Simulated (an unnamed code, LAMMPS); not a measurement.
**Glassy 85GeO2-15Li2O (mol %) (78 atoms): cost and accuracy of settings**

Aim: see how far forces, energy, pressure and gap of glassy 85GeO2-15Li2O (mol %) (78 atoms) move when the settings change, and what each change costs. A setting counts as converged where the r.m.s. difference of forces stays under 1 % of the r.m.s. force.

Calculated with the unnamed code; Kohn-Sham DFT, PBE, PAW (set soft_2), plane waves.

## (1) The starting structure

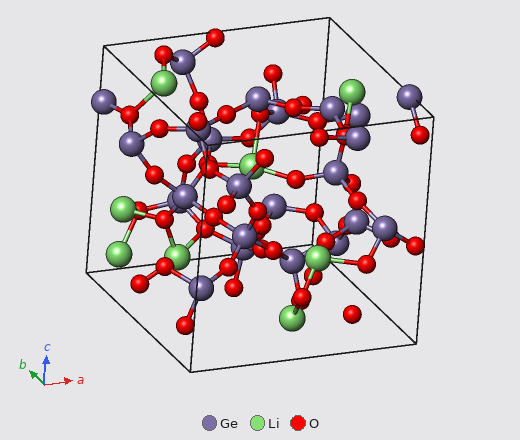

Start, viewed slightly off an axis; germanium purple, lithium green, oxygen red. Bonds to atoms that aren't drawn are left out. Some periodic images of atoms are drawn too.

The cell holds 78 atoms: 22 Ge, 8 Li and 48 O. Cell: a = 10.336 Å, b = 10.336 Å, c = 10.336 Å, α = 90.0°, β = 90.0°, γ = 90.0°. 78 atoms (22 Ge, 8 Li, 48 O) placed at random at 3.6 g/cm³, melted at 4000 K for 10 ps at fixed volume with the Morse and Coulomb pair potential with partial charges (Pedone, Malavasi, Menziani, Cormack and Segre, J. Phys. Chem. B 110, 11780 (2006)). Quenched from 4000 K to 300 K at 100 K/ps and fixed volume, held 10 ps at zero pressure.

Before any run, some limits are plain. The quench rate of 100 K/ps far exceeds what a furnace or splat quench reaches, so expect more defects and frozen-in strain than in a real sample. The starting topology of bonds comes from the classical model, and needn't be the one that DFT or experiment would give. Sampling is at Γ alone, for a cell whose shortest periodic width is 10 Å.

## (2) Making the structure

A classical potential makes the cell, at a small fraction of what the same run would cost in DFT.

This step: classical MD, Morse and Coulomb pair potential with partial charges (Pedone, Malavasi, Menziani, Cormack and Segre, J. Phys. Chem. B 110, 11780 (2006)) (LAMMPS 22 Jul 2025 - Update 4).

in.lmp reads:

```
# melt-quench of Ge22Li8O48
units metal
atom_style charge
boundary p p p
region box block 0 10.3772 0 10.3772 0 10.3772
create_box 3 box
mass 1 72.6300   # Ge
mass 2 6.9400   # Li
mass 3 15.9990   # O
create_atoms 1 random 22 619084 NULL overlap 1.5 maxtry 2000
create_atoms 2 random 8 619091 NULL overlap 1.5 maxtry 2000
create_atoms 3 random 48 619098 NULL overlap 1.5 maxtry 2000
pair_style hybrid/overlay pedone 5.5 coul/long 8.0
pair_coeff * * coul/long
pair_coeff 1 3 pedone 0.158118 2.294230 2.261313 5   # Ge-O
pair_coeff 2 3 pedone 0.001114 3.429506 2.681360 1   # Li-O
pair_coeff 3 3 pedone 0.042395 1.379316 3.618701 22   # O-O
set type 1 charge 2.4
set type 2 charge 0.6
set type 3 charge -1.2
kspace_style pppm 1.0e-4
neigh_modify delay 0 every 1 check yes
thermo_style custom step time temp pe press density
thermo_modify norm yes
timestep 0.002
thermo 100
min_style cg
minimize 1e-4 1e-4 200 2000
reset_timestep 0
velocity all create 4000 619085 mom yes dist gaussian
fix lim all nve/limit 0.05
fix lan all langevin 4000 4000 0.2 619086 zero yes
thermo 500
run 1000 post no
# [... 7 lines left out ...]
fix md all nvt temp 4000 300 0.2
run 18500 post no
unfix md
thermo 1666
fix md all npt temp 300 300 0.2 iso 0 0 2
run 5000 post no
unfix md
write_dump all custom glass.dump id type xs ys zs modify sort id
```

On the command line:

```console
> lmp -in in.lmp -log none -nocite
```

Numbers of over 12 decimals in the logs are rounded to 6 here.

Output:

```text
LAMMPS (22 Jul 2025 - Update 4)
Created orthogonal box = (0 0 0) to (10.3772 10.3772 10.3772)
Created 22 atoms
Created 8 atoms
Created 48 atoms
PPPM initialization ...
  G vector (1/distance) = 0.38690341
  grid = 12 12 12
  estimated relative force accuracy = 4.6469425e-05
   Step          Time           Temp          PotEng         Press         Density
         0   0              0             -1.3377061      557977.8       3.5980139
        71   0.142          0             -14.515052     -27678.735      3.5980139
Minimization stats:
  Stopping criterion = energy tolerance
  Energy initial, next-to-last, final =
     -1.33770607513462  -14.5137174923323  -14.5150521435534
  Force two-norm initial, final = 276.18174 2.2637545
  Iterations, force evaluations = 71 86
   Step          Time           Temp          PotEng         Press         Density
         0   0              4000          -14.515052      10374.702      3.5980139
       500   1              1890.47       -14.328005     -1245.9222      3.5980139
      1000   2              1989.0364     -14.350229      9586.9104      3.5980139
   Step          Time           Temp          PotEng         Press         Density
      1000   2              1989.0364     -14.350229      9586.9104      3.5980139
      1666   3.332          4438.0491     -13.954232      27145.866      3.5980139
      2499   4.998          3884.4742     -14.002445      25883.371      3.5980139
      3332   6.664          3568.52       -13.982502     -13708.88       3.5980139
      4165   8.33           4088.9514     -14.037442      19218.122      3.5980139
      4998   9.996          3825.3905     -14.016414     -9588.1421      3.5980139
      5831   11.662         3422.8875     -13.945952      12205.05       3.5980139
[... 1 line left out ...]
   Step          Time           Temp          PotEng         Press         Density
[... 12 lines left out ...]
   Step          Time           Temp          PotEng         Press         Density
[... 1 line left out ...]
     24990   49.98          278.08695     -14.600556      1283.865       3.6103092
     26656   53.312         259.00026     -14.598353     -2666.6436      3.6173168
     28322   56.644         278.9327      -14.603671      14699.544      3.6226228
     29500   59             308.14414     -14.61046       16301.746      3.6414754
```

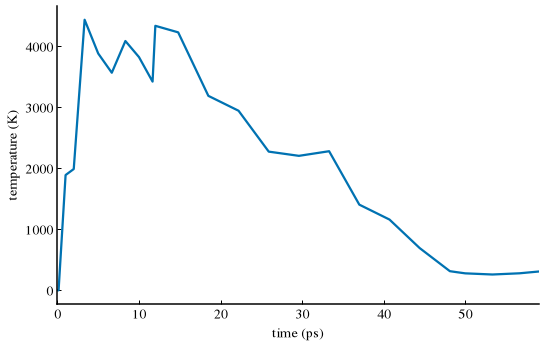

Temperature, plotted against time.

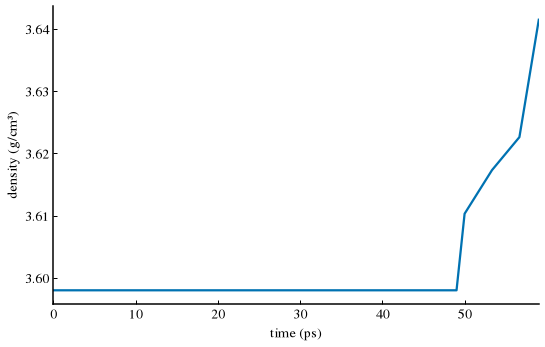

Density against time.

## (3) Plane-wave single point

This run is the reference for what follows, at a cutoff of 420 eV.

input.yaml reads:

```yaml
crystal:
  lattice:
    - [10.33575, 0.0, 0.0]
    - [0.0, 10.33575, 0.0]
    - [0.0, 0.0, 10.33575]
  atoms:
    - { symbol: Ge, position: [0.70022, 0.31351, 0.93634] }
    - { symbol: Ge, position: [0.90353, 0.42634, 0.36374] }
    - { symbol: Ge, position: [0.94295, 0.6693, 0.15823] }
    - { symbol: Ge, position: [0.3554, 0.99261, 0.88662] }
    - { symbol: Ge, position: [0.85461, 0.07057, 0.4968] }
    - { symbol: Ge, position: [0.68267, 0.76603, 0.72791] }
    - { symbol: Ge, position: [0.17741, 0.45056, 0.85134] }
    - { symbol: Ge, position: [0.01561, 0.9914, 0.7551] }
    - { symbol: Ge, position: [0.77271, 0.9128, 0.23423] }
    - { symbol: Ge, position: [0.99751, 0.67694, 0.70973] }
    - { symbol: Ge, position: [0.99271, 0.21635, 0.99442] }
    - { symbol: Ge, position: [0.53904, 0.68907, 0.18036] }
    - { symbol: Ge, position: [0.22059, 0.6105, 0.4793] }
    - { symbol: Ge, position: [0.35733, 0.92626, 0.30531] }
    - { symbol: Ge, position: [0.25607, 0.20489, 0.69875] }
    - { symbol: Ge, position: [0.49072, 0.56445, 0.89541] }
    - { symbol: Ge, position: [0.76288, 0.36327, 0.62494] }
    - { symbol: Ge, position: [0.34416, 0.29619, 0.4263] }
    - { symbol: Ge, position: [0.424, 0.83712, 0.60552] }
    - { symbol: Ge, position: [0.09345, 0.1462, 0.295] }
    - { symbol: Ge, position: [0.60723, 0.37932, 0.24797] }
    - { symbol: Ge, position: [0.66916, 0.00458, 0.94671] }
    - { symbol: Li, position: [0.10058, 0.92039, 0.10441] }
    - { symbol: Li, position: [0.16053, 0.75599, 0.92244] }
    - { symbol: Li, position: [0.24818, 0.69241, 0.17325] }
    - { symbol: Li, position: [0.06512, 0.84115, 0.34142] }
    - { symbol: Li, position: [0.58198, 0.10154, 0.3859] }
    - { symbol: Li, position: [0.87619, 0.50035, 0.90572] }
    - { symbol: Li, position: [0.50874, 0.14378, 0.1117] }
    - { symbol: Li, position: [0.4747, 0.53811, 0.61262] }
    - { symbol: O, position: [0.55579, 0.66568, 0.77792] }
    - { symbol: O, position: [0.79172, 0.20733, 0.56664] }
    - { symbol: O, position: [0.06109, 0.56492, 0.81845] }
    - { symbol: O, position: [0.91151, 0.82537, 0.22857] }
    - { symbol: O, position: [0.33366, 0.14982, 0.83562] }
    - { symbol: O, position: [0.24053, 0.21179, 0.34064] }
    - { symbol: O, position: [0.54495, 0.53592, 0.24091] }
    - { symbol: O, position: [0.3968, 0.90393, 0.74826] }
    - { symbol: O, position: [0.74352, 0.99302, 0.09372] }
    - { symbol: O, position: [0.61917, 0.30274, 0.10573] }
    - { symbol: O, position: [0.00152, 0.3031, 0.33302] }
    - { symbol: O, position: [0.20207, 0.97905, 0.25767] }
    - { symbol: O, position: [0.08886, 0.63419, 0.58062] }
    - { symbol: O, position: [0.19494, 0.35579, 0.71406] }
    - { symbol: O, position: [0.66301, 0.78639, 0.21967] }
    - { symbol: O, position: [0.99522, 0.06563, 0.4039] }
    - { symbol: O, position: [0.70927, 0.88648, 0.8387] }
    - { symbol: O, position: [0.90116, 0.98249, 0.63408] }
    - { symbol: O, position: [0.35212, 0.68912, 0.57107] }
    - { symbol: O, position: [0.08721, 0.68713, 0.07749] }
    - { symbol: O, position: [0.48391, 0.02047, 0.26181] }
    - { symbol: O, position: [0.23268, 0.92216, 0.96581] }
    - { symbol: O, position: [0.93245, 0.56477, 0.28403] }
    - { symbol: O, position: [0.03417, 0.14481, 0.1382] }
    - { symbol: O, position: [0.58632, 0.43099, 0.90391] }
    - { symbol: O, position: [0.40945, 0.78399, 0.23741] }
    - { symbol: O, position: [0.59391, 0.82189, 0.59826] }
    - { symbol: O, position: [0.98805, 0.08571, 0.88443] }
    - { symbol: O, position: [0.75341, 0.00602, 0.37969] }
    - { symbol: O, position: [0.0545, 0.82824, 0.76393] }
    - { symbol: O, position: [0.49628, 0.00085, 0.97307] }
    - { symbol: O, position: [0.68798, 0.15621, 0.88725] }
    - { symbol: O, position: [0.33044, 0.51551, 0.86901] }
    - { symbol: O, position: [0.61247, 0.41517, 0.59164] }
    - { symbol: O, position: [0.14454, 0.08095, 0.68529] }
    - { symbol: O, position: [0.85906, 0.31092, 0.01218] }
    - { symbol: O, position: [0.49729, 0.66477, 0.01929] }
    - { symbol: O, position: [0.27856, 0.4556, 0.44965] }
    - { symbol: O, position: [0.74978, 0.37866, 0.31542] }
    - { symbol: O, position: [0.1138, 0.33174, 0.94572] }
    - { symbol: O, position: [0.48376, 0.3098, 0.34076] }
    - { symbol: O, position: [0.8774, 0.4427, 0.52887] }
    - { symbol: O, position: [0.79578, 0.37038, 0.79048] }
    - { symbol: O, position: [0.82732, 0.62381, 0.04886] }
    - { symbol: O, position: [0.1807, 0.69801, 0.3453] }
    - { symbol: O, position: [0.82955, 0.6959, 0.69662] }
    - { symbol: O, position: [0.37053, 0.91824, 0.46982] }
    - { symbol: O, position: [0.35638, 0.22094, 0.56832] }
kpoints:
  mp_grid: { grid: [1, 1, 1] }
hamiltonian:
  xc: pbe
scf:
  occupations: { method: fermi_dirac, width: 0.025 }
output:
  forces: true
  stress: true
  populations: true
  dos:
    method: { smearing: { sigma: 0.1 } }
    de: 0.1
    projected: { site_lists: { Ge: [Ge], Li: [Li], O: [O] } }
  eigenvalues: true
  write_density: true
  write_potential: true
  volumetric_format: npy
  elf: true
```

On the command line:

```console
> dft run input.yaml --threads 4 --pin off --max-ram 8192MiB --backend cpu --events-out ev --progress --plain --runs-dir out
```

Output:

```text
Engine: dft, aarch64-unknown-linux-gnu
Pseudopotentials: kind: paw
Pseudopotential: Ge, paw, valence charge 14, recommended cutoff 420 eV (normal), Ge.paw
Pseudopotential: Li, paw, valence charge 3, recommended cutoff 420 eV (normal), Li.paw
Pseudopotential: O, paw, valence charge 6, recommended cutoff 420 eV (normal), O.paw
Functional definition: PBE
  parameter kappa = 0.804
  parameter beta = 0.066725
  exchange = pbe_x(kappa = kappa, mu = beta*pi^2/3)
  correlation = pbe_c(beta = beta)
Crystal: 78 atoms, lattice volume = 1104.145 Å³
Basis set: ecut = 420 eV, 21631 PW (Γ), exchange–correlation on 144×144×144 points (8 copies of the dense FFT grid, shifted against one another)
Bands: 388, of which v1, the nominal top of the filled ones, is band 310 counted from 1 (309 counted from 0)
Symmetry: 1 space group operations
Space group: P1 (ITA 1), of the structure as read, at distance tolerance 1.0e-4 Å
k-points: 1
Non-local potential: Ge, projectors of the file, l = 0: 2, l = 1: 2, l = 2: 3, l = 3: 1
Non-local potential: Li, projectors of the file, l = 0: 3, l = 1: 2, l = 2: 1
Non-local potential: O, projectors of the file, l = 0: 2, l = 1: 2, l = 2: 1
PAW form: soft (Blöchl's): semilocal exchange-correlation on the pseudo side does not see the compensation charge
PAW one-centre angular grid: Ge, 590 points (default); XC on 64 Gauss nodes
PAW one-centre angular grid: Li, 110 points (default); XC on 64 Gauss nodes
PAW one-centre angular grid: O, 110 points (default); XC on 64 Gauss nodes
Initial density: superposition of atomic densities (neutral atoms: chi_scale 0, normalization atom), corrected by the library's trained network
Initial wavefunctions: pseudopotential atomic-orbital guess
Functional: x = pbe(κ = 0.804, μ = 0.219515), c = pbe(β = 0.066725)
SCF iter   1: F=—  HF=-123360.847241 eV  |F-HF|=—  |Δ(HF+E_count)|=         —  Δρ=3.10e-3  dr2=1.56e-1  ethr=1.77e-3  ⟨swp⟩=6.0  Hψ=1524  notcnv=0  defer=48
preconditioner: auto → Resta (q_TF=auto, 2.478 Å⁻¹)  ε∞=2.7  [insulator: Δε(μ)=1.141 eV  Ē_g=20.903 eV  σ=0.025 eV  W_gap=1.00  n_scr=256 (ndim 8)  ℏωp=27.5 eV  f_vac=0.232  D(μ)=0.00/eV (n_scr^D=0)  ε∞_Penn≈2.7]
SCF iter   2: F=—  HF=-123360.822007 eV  |F-HF|=—  |Δ(HF+E_count)|=   2.52e-2  Δρ=1.78e-3  dr2=3.46e-2  ethr=2.52e-5  ⟨swp⟩=2.0  Hψ=599  notcnv=0  defer=73
SCF iter   3: F=—  HF=-123360.817986 eV  |F-HF|=—  |Δ(HF+E_count)|=   4.02e-3  Δρ=7.48e-4  dr2=1.11e-2  ethr=5.59e-6  ⟨swp⟩=2.0  Hψ=470  notcnv=0  defer=73
SCF iter   4: F=—  HF=-123360.816382 eV  |F-HF|=—  |Δ(HF+E_count)|=   1.60e-3  Δρ=3.35e-4  dr2=1.30e-3  ethr=1.79e-6  ⟨swp⟩=2.0  Hψ=512  notcnv=0  defer=73
SCF iter   5: F=—  HF=-123360.816326 eV  |F-HF|=—  |Δ(HF+E_count)|=   5.58e-5  Δρ=1.63e-4  dr2=2.91e-4  ethr=2.10e-7  ⟨swp⟩=2.0  Hψ=512  notcnv=0  defer=73
SCF iter   6: F=—  HF=-123360.816373 eV  |F-HF|=—  |Δ(HF+E_count)|=   4.77e-5  Δρ=4.86e-5  dr2=2.60e-5  ethr=4.69e-8  ⟨swp⟩=2.0  Hψ=470  notcnv=0  defer=73
SCF iter   7: F=—  HF=-123360.817451 eV  |F-HF|=—  |Δ(HF+E_count)|=   1.08e-3  Δρ=2.30e-5  dr2=5.25e-6  ethr=4.20e-9  ⟨swp⟩=2.0  Hψ=624  notcnv=0  defer=73
SCF iter   8: F=—  HF=-123360.817454 eV  |F-HF|=—  |Δ(HF+E_count)|=   3.00e-6  Δρ=8.70e-6  dr2=8.39e-7  ethr=8.47e-10  ⟨swp⟩=2.0  Hψ=470  notcnv=0  defer=73
SCF iter   9: F=—  HF=-123360.817455 eV  |F-HF|=—  |Δ(HF+E_count)|=   3.11e-7  Δρ=3.27e-6  dr2=1.21e-7  ethr=1.35e-10  ⟨swp⟩=2.0  Hψ=606  notcnv=0  defer=73
SCF iter  10: F=-123360.817455 eV  HF=-123360.817455 eV  |F-HF|=8.44e-9  |Δ(HF+E_count)|=   9.57e-8  Δρ=1.47e-6  dr2=2.62e-8  ethr=1.61e-11  ⟨swp⟩=15.0  Hψ=2721  notcnv=0
SCF 1 converged in 10 iterations: F = -123360.817455 eV  dr2 = 2.62e-8
  greatest PAW one-centre occupation: 1.000 electrons in one spin orbital (limit 2), on the Li atom at site 24 (counted from 0), in its partial waves of l = 0
WARN: The input density's exchange-correlation potential varies sharply where the density is thin. Do not read a vacuum level from v_tot or v_xc, or from such a field of the output density. On a cell that repeats whose density bears no net charge and no dipole along the vacuum's axis use v_es (v_loc + v_h of the components); [...]
SCF converged after 10 iterations
Free energy (F): -123360.817455 eV
Harris-Foulkes:  -123360.817455 eV  (|F-HF|=8.44e-9)
Internal energy: -123360.817455 eV  (E = F + TS)
E sigma→0 (E₀):  -123360.817455 eV
Entropy (-TS):   -0.000000 eV (-0.000 meV/atom)
Fermi energy:    5.123883 eV
--- Per-component energies (eV) ---
  E_band       = -6391.607561
  E_kinetic    = 11102.725393
  E_local      = -91980.469679  (includes V_loc(G=0)·N_el)
  E_nonlocal   = 11447.054787
  E_hartree    = 39020.259404
  E_xc         = -5259.543684
  E_vxc        = -6018.059502  (∫ρ·V_xc dr)
  E_paw        = -52377.661660  (= ΣΔE_a)
  E_vpaw       = -8983.507840  (= ΣTr[D̂ρ^β])
  E_aug_tail   = 0.128270  (compensation charges beyond the density's cutoff)
  E_ewald      = -35313.310287
  E_smearing   = -0.000000  (= −TS)
  E_closure    = -0.000000  (closes the sum)
  Σ components = -123360.817455   (vs F -123360.817455, Δ=0.00e0)
--- Forces (eV/Å), atoms counted from 1 ---
  atom   1  Ge     1.11990794     0.85396378     0.71147135
  atom   2  Ge    -0.96166348    -0.51689095     0.72160195
  atom   3  Ge    -1.23568365    -1.37745304    -3.00480902
  atom   4  Ge    -0.68651172    -0.67060325    -0.71360698
  atom   5  Ge     1.67618055     1.52423047     1.15909123
  atom   6  Ge    -0.72887283    -0.05129879     0.47348484
  atom   7  Ge     0.33611810    -1.20792677    -0.84540155
  atom   8  Ge     1.62301023     1.09463103    -2.08379542
  atom   9  Ge    -2.24296841    -0.97107999     0.85653430
  atom  10  Ge    -0.44448611     0.69771098    -0.90416843
  atom  11  Ge     0.87871649     0.87216026    -0.89220355
  atom  12  Ge    -0.34112465     0.44102623     0.15253026
  atom  13  Ge     0.93942726     1.20306674    -0.82237656
  atom  14  Ge     0.15480505     1.61341819    -0.69932902
[...]
atom  77  O     -0.28948214     1.01184564     1.98894226
  atom  78  O      1.76256793    -1.54552670     1.42654315
  max |Σ_I F_I| component: 1.33e-5 eV/Å
--- Stress (GPa, compression-positive) ---
        6.703049       0.831168       0.914319
        0.831168       7.424982      -0.462875
        0.914319      -0.462874      10.225485
  P = ⅓ Tr σ = 8.1178 GPa (81.178 kbar)
--- Band table (eV) ---
  k-point 0: bands = ["-40.2292", "-40.1465", "-39.9805", "-39.9367", [... 372 levels ...], "13.3335", "13.4046", "13.4294", "13.5529", "13.5813", "13.6482", "13.6818", "13.7378", "13.7479", "13.8249", "13.8779", "13.9180"]
--- Löwdin populations: 78 sites ---
  site symbol       q [e]
     0     Ge     12.4136
     1     Ge     12.3642
     2     Ge     12.4959
[...]
77      O      6.7487
  spilling = 0.005490 (of n_electrons = 620.000000)
```

Run time: 38 s. Hardware: 4 threads of Arm Neoverse N1, shared host; peak memory 1.5 GiB; 2.1 min of CPU time.

In the SCF lines HF is the Harris–Foulkes energy and dr2 the Hartree energy of the density residual, in eV; the loop may stop once dr2 is under the threshold and the program's other checks hold. Hψ counts applications of the Hamiltonian.

The program notes that the exchange-correlation potential is rough where the density is thin.

Read from the output:

| Quantity | Value |
| --- | --- |
| free energy | -123360.8175 eV |
| free energy per atom | -1581.5489 eV/atom |
| SCF cycles | 10 |
| pressure | 8.118 GPa |
| r.m.s. force component | 1.149 eV/Å |
| longest force | 3.837 eV/Å |
| Fermi energy | 5.124 eV |
| gap (highest filled to lowest empty level) | 0.8367 eV |
| spilling of the projection | 0.00549 |

The r.m.s. force component of 1.1 eV/Å and the pressure of 8.1 GPa set the scale for the differences below.

(Continued in part 2 of 3.)

[Logs are printed without paths, hosts, clocks, repeated set-up lines and the standing remarks that a program may print on its own settings, such as how far it seeks lower states.]

[Hosts, paths, dates, database ids (printed as entryN), source tags and the programs' standing remarks are cut or masked in the printed files.]
